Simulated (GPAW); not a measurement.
# SnSe (Fm-3m): the Sn K absorption edge, part 2 of 3

What does one-electron theory with a core hole give for the Sn K edge of SnSe (Fm-3m)?

GPAW 26.7.0; X-ray absorption from dipole matrix elements to empty bands, plane-wave PAW LDA.

So far. Step 2 (The field without a hole): The mesh shows a gap of 0.73 eV, so the hole is first treated in a charged cell, without the excited electron. Step 3 (Spectrum without a core hole, Sn atom 1): Main maxima below 28 eV (height): 3.4 eV (1.37) and 25.6 eV (0.96). A K edge sees empty p states on the absorber.

**5. Spectrum with FCH, Sn atom 1**

The holes are 7.4 Å apart. In GPAW the data set carries the hole's charge, so charge=0 means a charged cell and charge=-1 a neutral one. The excited electron is left out and a uniform background balances the charge. After the field has converged, empty bands are computed with the density fixed and the dipole matrix elements are summed.

The input, xas.py:

```python
import numpy as np
from ase import Atoms
from ase.parallel import parprint, paropen
from gpaw import GPAW, PW, FermiDirac, Mixer, MixerDif, setup_paths
from gpaw.test import gen
setup_paths.insert(0, '.')
gen('Sn', name='fch1s', xcname='LDA', corehole=(1, 0, 1), write_xml=True)
from gpaw.mpi import world
world.barrier()

atoms = Atoms('Sn6Se6',
    cell=[[3.01, 6.02, 3.01],
     [6.02, -3.01, -3.01],
     [-3.01, 6.02, -3.01]],
    scaled_positions=[[0, 0, 0],
     [0.5, 0.33333333, 0.16666667],
     [0, 0.66666667, 0.33333333],
     [0, 0.33333333, 0.66666667],
     [0.5, 0.66666667, 0.83333333],
     [0.5, 0, 0.5],
     [0.75, 0, 0.75],
     [0.25, 0.33333333, 0.91666667],
     [0.75, 0.66666667, 0.08333333],
     [0.75, 0.33333333, 0.41666667],
     [0.25, 0.66666667, 0.58333333],
     [0.25, 0, 0.25]],
    pbc=True)
atoms.calc = calc = GPAW(legacy_gpaw=True, mode=PW(430), xc='LDA', setups={0: 'fch1s'},
    kpts={'size': (2, 2, 2), 'gamma': True}, occupations=FermiDirac(0.02),
    charge=0, mixer=Mixer(0.1, 5, 50), maxiter=150,
    convergence={'density': 0.0001}, txt='scf.txt')
energy = atoms.get_potential_energy() + calc.get_reference_energy()
ef = calc.get_fermi_level()
out = dict(energy=energy, fermi=ef, forces=atoms.get_forces().tolist())
parprint(f'all-electron energy {energy:.4f} eV, Fermi level {ef:.4f} eV')
ev = np.array([[calc.get_eigenvalues(k, s) for k in range(len(calc.get_ibz_k_points()))] for s in range(calc.get_number_of_spins())])
out['homo'], out['lumo'], out['counts'] = ev[ev < ef].max(), ev[ev > ef].min(), sorted(set((ev < ef).sum((0, 2)).tolist()))
out['filled'] = (ev[:, 0] < ef).sum(1).tolist()

from ase.units import Ha
from gpaw.xas import dipole_matrix_elements
nb = int(calc.get_number_of_electrons() / 2) + 197
top, nb = nb, nb + 8 + nb // 12
nscf = calc.fixed_density(kpts={'size': (2, 3, 3), 'gamma': True}, nbands=nb,
    convergence={'bands': top, 'eigenstates': 1e-5}, maxiter=60, txt='nscf.txt')
cell = atoms.cell.array
ops = [cell.T @ U.T @ np.linalg.inv(cell.T) for U in nscf.wfs.kd.symmetry.op_scc]
filled = [60]  # bands filled in the ground state, by spin
E = np.arange(-6, 34, 0.1)
fwhm = np.interp(E, [4, 25], [8.49, 8.49])
Y, X, zero, highest = 0, 0, 1e9, 1e9
for spin in range(nscf.get_number_of_spins()):
    wfs = nscf.wfs
    A = dipole_matrix_elements(wfs.setups[0])
    eps = np.zeros((wfs.kd.nibzkpts, nb))
    d = np.zeros((3, A.shape[1], wfs.kd.nibzkpts, nb), complex)
    for kpt in wfs.kpt_u:
        if kpt.s == spin and 0 in kpt.P_ani:
            eps[kpt.k] = kpt.eps_n * Ha
            d[:, :, kpt.k] = (kpt.weight * wfs.nspins / 2) ** 0.5 * np.inner(A, kpt.P_ani[0])
    world.sum(eps)
    world.sum(d)
    T = np.einsum('amkn,bmkn->abkn', d, d.conj()).real
    T = sum(np.einsum('ai,ijkn,bj->abkn', R, T, R) for R in ops) / len(ops)
    empty = np.ones_like(eps, bool) & (np.arange(nb) >= filled[spin])
    zero, highest = min(zero, eps[empty].min()), min(highest, eps[:, top - 1].min())
    lines = [(eps, T, empty)] if spin == 0 else lines + [(eps, T, empty)]
for eps, T, empty in lines:
    f = np.einsum('aakn->akn', T).reshape(3, -1)
    x = eps.ravel() - zero
    w = np.interp(x, E, fwhm) / 2.35482
    g = np.exp(-0.5 * ((E[:, None] - x) / w) ** 2) / (w * (2 * np.pi) ** 0.5)
    Y = Y + (f * empty.ravel()) @ g.T
    X = X + (f * ~empty.ravel()) @ g.T
out.update(E=E.round(2).tolist(), xas=Y.tolist(), xes=X.tolist(), zero=zero, valid=highest - zero, nk=len(eps), nb=nb)
for i in range(0, len(E), 10):
    parprint(f'{E[i]:7.2f}', *(f'{v:10.3e}' for v in Y[:, i]))
import json
with paropen('out.json', 'w') as f:
    json.dump(out, f)
```

Run with:

```sh
$ OMP_NUM_THREADS=1 mpirun -n 4 gpaw python xas.py
```

Numbers of over 12 decimals in the logs are rounded to 6 here.

Log:

```text
Input parameters:
  convergence: {density: 0.0001}
  kpts: {gamma: True,
         size: (2, 2, 2)}
  maxiter: 150
  mixer: {backend: pulay,
          beta: 0.1,
          method: separate,
          nmaxold: 5,
          weight: 50}
  mode: {ecut: 430.0,
         name: pw}
  occupations: {fixmagmom: False,
                name: fermi-dirac,
                width: 0.02}
  setups: {0: fch1s}

Initialize ...

[... PAW data sets ...]

Reference energy: -1374032.044987  # eV

Spin-paired calculation

[... convergence settings ...]
Symmetries present (total): 4
  [... symmetry matrices ...]

8 k-points: 2 x 2 x 2 Monkhorst-Pack grid + [1/4,1/4,1/4]
6 k-points in the irreducible part of the Brillouin zone
       k-points in crystal coordinates                weights
   0:     0.00000000    0.00000000    0.00000000          1/8
   1:     0.00000000    0.50000000    0.00000000          1/8
   2:     0.00000000    0.50000000    0.50000000          2/8
   3:     0.50000000    0.00000000    0.00000000          1/8
   4:     0.50000000    0.50000000    0.00000000          1/8
   5:     0.50000000    0.50000000    0.50000000          2/8

Wave functions: Plane wave expansion
  Cutoff energy: 430.000 eV
  Number of coefficients (min, max): 6598, 6630
  Pulay-stress correction: 0.000000 eV/Ang^3 (de/decut=0.000000)
  Using FFTW library
  Wavefunction extrapolation:
    Improved wavefunction reuse through dual PAW basis

Occupation numbers: Fermi-Dirac:
  width: 0.0200  # eV

Eigensolver
   Davidson(niter=2)

Densities:
  Coarse grid: 36*36*36 grid
  Fine grid: 72*72*72 grid
  Total Charge: 1.000000

Density mixing:
  Method: separate
  Backend: pulay
  Linear mixing parameter: 0.1
  old densities: 5
  Width of damping distribution: 1.1
  Damping of long wavelength oscillations: 50

[... Hamiltonian set-up ...]
Number of atoms: 12
Number of atomic orbitals: 78
Number of bands in calculation: 76
Number of valence electrons: 120
Bands to converge: occupied

... initialized

Initializing position-dependent things.

Density initialized from atomic densities
Creating initial wave functions:
  76 bands from LCAO basis set

             Se

           Sn     Se
         Se      Sn     Se

       Sn
           Se     Sn
         Sn      Se

               Sn

Atomic positions and initial magnetic moments

Positions:
   0 Sn     0.000000    0.000000    0.000000    ( 0.0000,  0.0000,  0.0000)
   1 Sn     3.010000    3.010000    0.000000    ( 0.0000,  0.0000,  0.0000)
   2 Sn     3.010000   -0.000000   -3.010000    ( 0.0000,  0.0000,  0.0000)
   3 Sn    -0.000000    3.010000   -3.010000    ( 0.0000,  0.0000,  0.0000)
   4 Sn     3.010000    6.020000   -3.010000    ( 0.0000,  0.0000,  0.0000)
   5 Sn     0.000000    6.020000    0.000000    ( 0.0000,  0.0000,  0.0000)
   6 Se     0.000000    9.030000    0.000000    ( 0.0000,  0.0000,  0.0000)
   7 Se    -0.000000    6.020000   -3.010000    ( 0.0000,  0.0000,  0.0000)
   8 Se     6.020000    3.010000   -0.000000    ( 0.0000,  0.0000,  0.0000)
   9 Se     3.010000    6.020000   -0.000000    ( 0.0000,  0.0000,  0.0000)
  10 Se     3.010000    3.010000   -3.010000    ( 0.0000,  0.0000,  0.0000)
  11 Se     0.000000    3.010000    0.000000    ( 0.0000,  0.0000,  0.0000)

Unit cell:
           periodic     x           y           z      points  spacing
  1. axis:    yes    3.010000    6.020000    3.010000    36     0.1931
  2. axis:    yes    6.020000   -3.010000   -3.010000    36     0.1774
  3. axis:    yes   -3.010000    6.020000   -3.010000    36     0.1696

  Lengths:   7.372964   7.372964   7.372964
  Angles:  120.000000  70.528779  99.594068

Effective grid spacing dv^(1/3) = 0.1914

iter:   1   -75.158693
iter:   2   -73.127315   -1.49  -1.22
iter:   3   -71.906290   -1.82  -1.36
iter:   4   -71.752117   -2.61  -1.61
iter:   5   -71.730279   -3.17  -1.82
iter:   6   -71.708168c  -3.53  -1.99
iter:   7   -71.707309c  -4.22  -2.77
iter:   8   -71.706203c  -5.04  -2.96
iter:   9   -71.706065c  -5.65  -3.16
iter:  10   -71.705940c  -5.71  -3.24
iter:  11   -71.705933c  -6.02  -3.55
iter:  12   -71.705932c  -6.78  -3.69
iter:  13   -71.705929c  -6.79  -3.77
iter:  14   -71.705930c  -7.16  -4.14c
iter:  15   -71.705931c  -7.82c -4.29c

Converged after 15 iterations.

Dipole moment: (0.000000, -0.000000, -0.000000) |e|*Ang

Energy contributions relative to reference atoms: (reference = -1374032.044987)

Kinetic:        +10.679463
Potential:      -36.154017
External:        +0.000000
XC:             -46.349524
Entropy (-ST):   -0.000000
Local:           +0.118147
SIC:             +0.000000
--------------------------
Free energy:    -71.705931
Extrapolated:   -71.705931

Showing only first 2 kpts
 Kpt  Band  Eigenvalues  Occupancy
  0    58      4.92995    2.00000
  0    59      5.47198    2.00000
  0    60      6.12487    0.00000
  0    61      6.19412    0.00000

  1    58      5.23291    2.00000
  1    59      5.44709    2.00000
  1    60      6.13833    0.00000
[...]
Fermi level: 5.82528

Gap: 0.588 eV
Transition (v -> c):
  (s=0, k=5, n=59, [0.50, 0.50, 0.50]) -> (s=0, k=0, n=60, [0.00, 0.00, 0.00])
Direct/indirect transitions are different
Direct gap: 0.588 eV
Transition at: (s=0, k=5, n=59, [0.50, 0.50, 0.50])

Forces in eV/Ang:
  0 Sn   -0.00000    0.00000    0.00000
  1 Sn   -0.09942    0.00000    0.09942
  2 Sn    0.01799    0.00000   -0.01799
  3 Sn   -0.01799    0.00000    0.01799
  4 Sn    0.09942    0.00000   -0.09942
  5 Sn    0.00000    0.00000    0.00000
  6 Se   -0.03674    0.25712   -0.03674
  7 Se   -0.28422    0.01270    0.01253
  8 Se    0.28422   -0.01270   -0.01253
  9 Se   -0.01253   -0.01270    0.28422
 10 Se    0.01253    0.01270   -0.28422
 11 Se    0.03674   -0.25712    0.03674
Scalar-relativistic atomic LDA calculation for Sn (Tin, Z=50)
Core hole in 1s state (1s occupation: 1.0)
750 radial gridpoints.
|------------------------------------------------|
|------------------------------------------------|
[... the atom generator's iteration count ...]

Energy contributions:
-------------------------
Kinetic:    +5276.056261
XC:          -143.890541
Potential: -10225.661103
-------------------------
Total:      -5093.495383

state      eigenvalue         ekin         rmax
-----------------------------------------------
1s^1.0 : -1088.196241  1367.904766        0.019
2s^2.0 :  -167.334963   290.036643        0.105
2p^6.0 :  -152.111082   277.465433        0.083
3s^2.0 :   -33.069662    83.401320        0.303
3p^6.0 :   -27.833859    78.099019        0.294
3d^10.0:   -19.332510    71.560928        0.244
4s^2.0 :    -5.688765    22.953194        0.727
4p^6.0 :    -4.044466    19.741147        0.763
4d^10.0:    -1.556882    13.630167        0.846
5s^2.0 :    -0.761474     3.525616        1.879
5p^2.0 :    -0.450294     2.286700        2.241
-----------------------------------------------
(units: Bohr and Hartree)

Generating PAW setup
Kinetic energy of the core from tauc = 5260.686108729569
Cutoffs:
rc(s)=2.270
rc(p)=2.400
rc(d)=2.240
rc(vbar)=2.250
rc(comp)=2.260
rc(nct)=2.400

Kinetic energy of the core states: 5128.129960
Charge: 1.0
Core electrons: 35.0
Valence electrons: 14.0
Pseudo-core charge: 0.221958
Shape function alpha=1.958
Pseudo-electron charge 6.372038
state    eigenvalue         norm
--------------------------------
5s(2) :    -0.761474     1.228420
*s    :     0.238526
5p(2) :    -0.450294     1.048618
*p    :     0.549706
4d(10):    -1.556882     0.159600
*d    :    -0.556882
--------------------------------

Diagonalizing with gridspacing h=0.050

state   all-electron     PAW
-------------------------------
5s:      -0.761474    -0.762236
5p:      -0.450294    -0.451667
4d:      -1.556882    -1.557625
*f:                   -0.025424
-------------------------------
all-electron energy -1374103.7509 eV, Fermi level 5.8253 eV
[...]
31.00  1.419e-08  1.423e-08  1.419e-08
  32.00  1.369e-08  1.371e-08  1.369e-08
  33.00  1.317e-08  1.318e-08  1.317e-08
```

It took 2.9 min on 4 MPI ranks of Intel Xeon Platinum 8488C (Sapphire Rapids), shared host; peak memory 0.46 GiB; 12 min of CPU time.

The Sn K spectrum, Sn atom 1, full core hole (charged cell) (energy from the lowest empty level; intensity scaled to a mean of 1 over the first 20 eV):

| E (eV) | intensity |
| --- | --- |
| -2.0 | 0.83 |
| -0.5 | 1.15 |
| 1.0 | 1.39 |
| 2.5 | 1.46 |
| 4.0 | 1.37 |
| 5.5 | 1.18 |
| 7.0 | 0.99 |
| 8.5 | 0.86 |
| 10.0 | 0.79 |
| 11.5 | 0.79 |
| 13.0 | 0.80 |
| 14.5 | 0.82 |
| 16.0 | 0.84 |
| 17.5 | 0.84 |
| 19.0 | 0.86 |
| 20.5 | 0.88 |
| 22.0 | 0.92 |
| 23.5 | 0.96 |
| 25.0 | 0.98 |
| 26.5 | 0.97 |
| 28.0 | 0.93 |
| 29.5 | 0.88 |
| 31.0 | 0.83 |

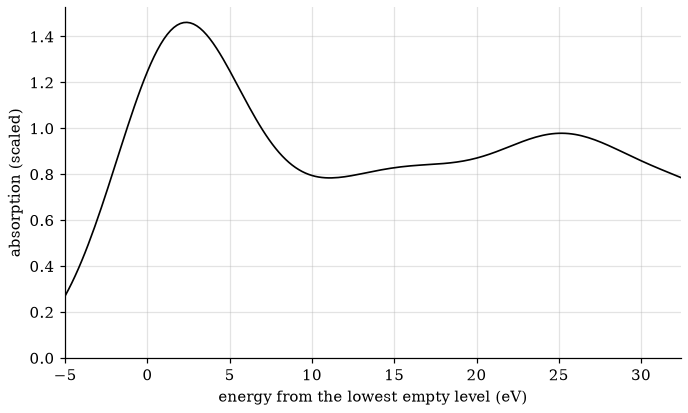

The Sn K edge, Sn atom 1, full core hole (charged cell): main maxima at 2.4 and 25.2 eV.

Main maxima below 28 eV (height): 2.4 eV (1.46) and 25.2 eV (0.98). 

**6. Spectrum with XCH, Sn atom 1**

The holes are 7.4 Å apart. In GPAW the data set carries the hole's charge, so charge=0 means a charged cell and charge=-1 a neutral one. The excited electron is kept in the cell, where it fills the lowest empty states and screens the hole. After the field has converged, empty bands are computed with the density fixed and the dipole matrix elements are summed.

Changed against the first core-hole run: core hole to XCH, with the smearing that suits a partly filled band.

xas.py: that of step 5 with these lines changed.

```diff
@@ -28,4 +28,4 @@
 atoms.calc = calc = GPAW(legacy_gpaw=True, mode=PW(430), xc='LDA', setups={0: 'fch1s'},
-    kpts={'size': (2, 2, 2), 'gamma': True}, occupations=FermiDirac(0.02),
-    charge=0, mixer=Mixer(0.1, 5, 50), maxiter=150,
+    kpts={'size': (2, 2, 2), 'gamma': True}, occupations=FermiDirac(0.04),
+    charge=-1, mixer=Mixer(0.1, 5, 50), maxiter=150,
     convergence={'density': 0.0001}, txt='scf.txt')
```

Log:

```text
Input parameters:
  charge: -1
  convergence: {density: 0.0001}
  kpts: {gamma: True,
         size: (2, 2, 2)}
  maxiter: 150
  mixer: {backend: pulay,
          beta: 0.1,
          method: separate,
          nmaxold: 5,
          weight: 50}
  mode: {ecut: 430.0,
         name: pw}
  occupations: {fixmagmom: False,
                name: fermi-dirac,
                width: 0.04}
  setups: {0: fch1s}

Initialize ...

[...]
*d    :    -0.556882
--------------------------------

Diagonalizing with gridspacing h=0.050

state   all-electron     PAW
-------------------------------
5s:      -0.761474    -0.762236
5p:      -0.450294    -0.451667
4d:      -1.556882    -1.557625
*f:                   -0.025424
-------------------------------
all-electron energy -1374097.6219 eV, Fermi level 6.1867 eV
[...]
32.00  1.376e-08  1.376e-08  1.376e-08
  33.00  1.329e-08  1.325e-08  1.329e-08
[key lines of the parts left out:]
Converged after 15 iterations.
Dipole moment: (0.000000, -0.000000, -0.000000) |e|*Ang
Free energy:    -65.596286
Fermi level: 6.18666
```

The job ended after 2.9 min (4 MPI ranks; peak memory 0.46 GiB).

| E (eV) | first run | this run |
| --- | --- | --- |
| -2.0 | 0.83 | 0.82 |
| -1.0 | 1.05 | 1.04 |
| 0.0 | 1.25 | 1.23 |
| 1.0 | 1.39 | 1.38 |
| 2.0 | 1.46 | 1.45 |
| 3.0 | 1.45 | 1.44 |
| 4.0 | 1.37 | 1.37 |
| 5.0 | 1.25 | 1.25 |
| 6.0 | 1.12 | 1.12 |
| 7.0 | 0.99 | 1.00 |
| 8.0 | 0.89 | 0.90 |
| 9.0 | 0.83 | 0.84 |
| 10.0 | 0.79 | 0.80 |
| 11.0 | 0.78 | 0.79 |
| 12.0 | 0.79 | 0.79 |
| 13.0 | 0.80 | 0.80 |
| 14.0 | 0.82 | 0.82 |
| 15.0 | 0.83 | 0.83 |
| 16.0 | 0.84 | 0.84 |
| 17.0 | 0.84 | 0.84 |
| 18.0 | 0.85 | 0.85 |
| 19.0 | 0.86 | 0.85 |
| 20.0 | 0.87 | 0.87 |
| 21.0 | 0.89 | 0.89 |
| 22.0 | 0.92 | 0.92 |
| 23.0 | 0.95 | 0.95 |
| 24.0 | 0.97 | 0.97 |
| 25.0 | 0.98 | 0.98 |
| 26.0 | 0.97 | 0.97 |
| 27.0 | 0.95 | 0.95 |
| 28.0 | 0.93 | 0.93 |
| 29.0 | 0.89 | 0.89 |
| 30.0 | 0.86 | 0.86 |
| 31.0 | 0.83 | 0.83 |
| 32.0 | 0.80 | 0.80 |

Against the first run the r.m.s. difference is 0 %. The highest intensity below 24 eV stays at 2.4 eV.

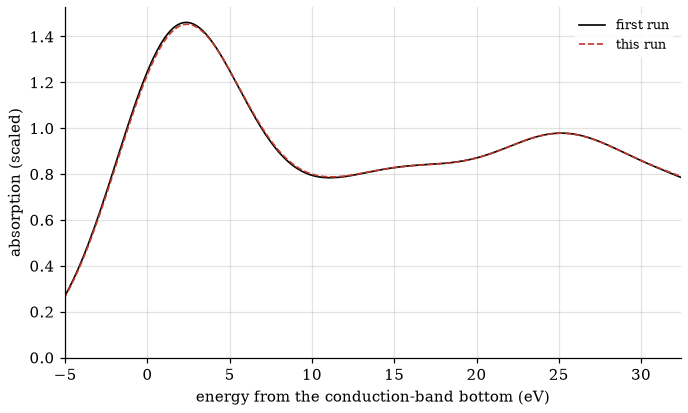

The effect of the change (core hole to XCH).

The photon energy of the zero moves by +0.29 eV.

**7. Supercell without a hole, the energy reference**

The cell and mesh change for the next run, so it gets a reference energy of its own.

The input, scf.py:

```python
import numpy as np
from ase import Atoms
from ase.parallel import parprint, paropen
from gpaw import GPAW, PW, FermiDirac, Mixer, MixerDif, setup_paths
from gpaw.test import gen
setup_paths.insert(0, '.')
gen('Sn', name='nch1s', xcname='LDA', corehole=(1, 0, 0), write_xml=True)
from gpaw.mpi import world
world.barrier()

atoms = Atoms('Sn3Se3',
    cell=[[0, -3.01, -3.01],
     [0, -3.01, 3.01],
     [-9.03, 0, 3.01]],
    scaled_positions=[[0, 0, 0],
     [0.66666667, 0.33333333, 0.33333333],
     [0.33333333, 0.66666667, 0.66666667],
     [0.83333333, 0.16666667, 0.66666667],
     [0.5, 0.5, 0],
     [0.16666667, 0.83333333, 0.33333333]],
    pbc=True)
atoms.calc = calc = GPAW(legacy_gpaw=True, mode=PW(430), xc='LDA', setups={0: 'nch1s'},
    kpts={'size': (3, 3, 3), 'gamma': True}, occupations=FermiDirac(0.02),
    charge=0, mixer=Mixer(0.1, 5, 50), maxiter=150,
    convergence={'density': 0.0001}, txt='scf.txt')
energy = atoms.get_potential_energy() + calc.get_reference_energy()
ef = calc.get_fermi_level()
out = dict(energy=energy, fermi=ef, forces=atoms.get_forces().tolist())
parprint(f'all-electron energy {energy:.4f} eV, Fermi level {ef:.4f} eV')
ev = np.array([[calc.get_eigenvalues(k, s) for k in range(len(calc.get_ibz_k_points()))] for s in range(calc.get_number_of_spins())])
out['homo'], out['lumo'], out['counts'] = ev[ev < ef].max(), ev[ev > ef].min(), sorted(set((ev < ef).sum((0, 2)).tolist()))
out['filled'] = (ev[:, 0] < ef).sum(1).tolist()
import json
with paropen('out.json', 'w') as f:
    json.dump(out, f)
```

Run with:

```sh
$ OMP_NUM_THREADS=1 mpirun -n 4 gpaw python scf.py
```

Log:

```text
Input parameters:
  convergence: {density: 0.0001}
  kpts: {gamma: True,
         size: (3, 3, 3)}
  maxiter: 150
  mixer: {backend: pulay,
          beta: 0.1,
          method: separate,
          nmaxold: 5,
          weight: 50}
  mode: {ecut: 430.0,
         name: pw}
  occupations: {fixmagmom: False,
                name: fermi-dirac,
                width: 0.02}
  setups: {0: nch1s}

Initialize ...

[...]
warnings.warn('Using symmetrized grid: ({},{},{}).\n'.format(*N_c))
<dir> UserWarning: Using symmetrized grid: (48,48,48).

  warnings.warn('Using symmetrized grid: ({},{},{}).\n'.format(*N_c))
<dir> UserWarning: Using symmetrized grid: (48,48,48).

  warnings.warn('Using symmetrized grid: ({},{},{}).\n'.format(*N_c))
<dir> UserWarning: Using symmetrized grid: (48,48,48).

  warnings.warn('Using symmetrized grid: ({},{},{}).\n'.format(*N_c))
all-electron energy -701677.5038 eV, Fermi level 5.7894 eV
[key lines of the parts left out:]
Converged after 12 iterations.
Dipole moment: (0.000000, 0.000000, 0.000000) |e|*Ang
Free energy:    -29.222434
Fermi level: 5.78943
```

Run time: 25 s. Hardware: 4 MPI ranks; peak memory 0.26 GiB; 99 s of CPU time.

(Continued in part 3 of 3.)

[Banner, clock and machine lines of the logs are left out without a mark of their own.]

[Logs are printed without paths, hosts, clocks, repeated set-up lines and the standing remarks that a program may print on its own settings, such as how far it seeks lower states.]

[Hosts, paths, dates, database ids (printed as entryN), source tags and the programs' standing remarks are cut or masked in the printed files.]

[Lists of maxima count a maximum above −3 eV only where it reaches 4 % of the highest in the window and stands out from its surroundings by 2 % of it (1.5 % where it reaches 55 %); shoulders and weaker maxima are passed over, and of the rest the first, up to two pre-edge ones and the few strongest are named.]
